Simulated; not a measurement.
Sn2Pt (slab, 15 atoms in the cell), run with an electronic-structure code.

```
crystal:
  lattice:
    - [2.41542811, 0.0, 0.0]
    - [0.0, 3.4159312, 0.0]
    - [0.0, 0.0, 12.76851123]
  atoms:
    - { symbol: Sn, position: [0.0, 0.7509034903, 0.3076889373] }
    - { symbol: Sn, position: [0.0, 0.2490965097, 0.3076889373] }
    - { symbol: Pt, position: [0.5, 0.5, 0.3203014316] }
    - { symbol: Sn, position: [0.5, 0.2447118525, 0.4060726573] }
    - { symbol: Sn, position: [0.5, 0.7552881475, 0.4060726573] }
    - { symbol: Pt, position: [0.0, 0.0, 0.4074840734] }
    - { symbol: Sn, position: [0.0, 0.74821207, 0.5000000001] }
    - { symbol: Sn, position: [0.0, 0.25178793, 0.5000000001] }
    - { symbol: Pt, position: [0.5, 0.5, 0.5] }
    - { symbol: Sn, position: [0.5, 0.2447118521, 0.5939273426] }
    - { symbol: Sn, position: [0.5, 0.7552881479, 0.5939273426] }
    - { symbol: Pt, position: [0.0, 0.0, 0.5925159269] }
    - { symbol: Sn, position: [0.0, 0.7509034879, 0.6923110626] }
    - { symbol: Sn, position: [0.0, 0.2490965121, 0.6923110626] }
    - { symbol: Pt, position: [0.5, 0.5, 0.6796985683] }
basis:
  ecutwfc: 420
kpoints:
  mp_grid: { grid: [8, 6, 1] }
hamiltonian:
  xc: pbesol
scf:
  occupations: { method: gaussian, width: 0.1 }
  max_iter: 75
output:
  forces: true
  eigenvalues: true
efield:
  axis: 3
  dipole_correction: true
  ramp_width: 0.04
```

Run as:
```bash
dft run input.yaml --threads 4 --pin off --max-ram 10240MiB --backend cpu --events-out ev --progress --plain --runs-dir out
```

What does the convergence history look like?

Answer. It converged, after 27 iterations. The residual falls at every step. The input holds a fault (a lattice far too small). The SCF closed all the same, which doesn't make the results meaningful for the real system.

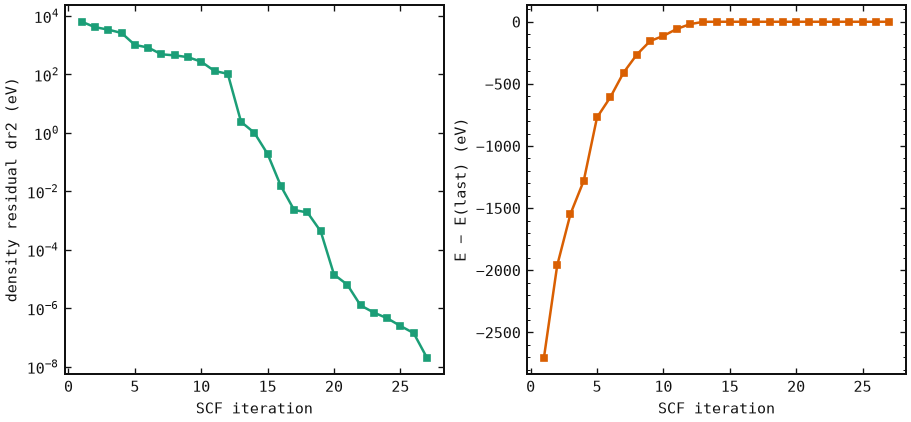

SCF iterations of a calculation: density residual dr2, Harris–Foulkes energy less its last value. The starting density is a sum of atomic densities corrected by a trained network.

Time and hardware: the run behind this (15 atoms in its input) needed 94 s (wall time) on 4 threads of Arm Neoverse V2, with a peak memory of 0.74 GiB. The host was shared, so the time is rough. The program was a development build.
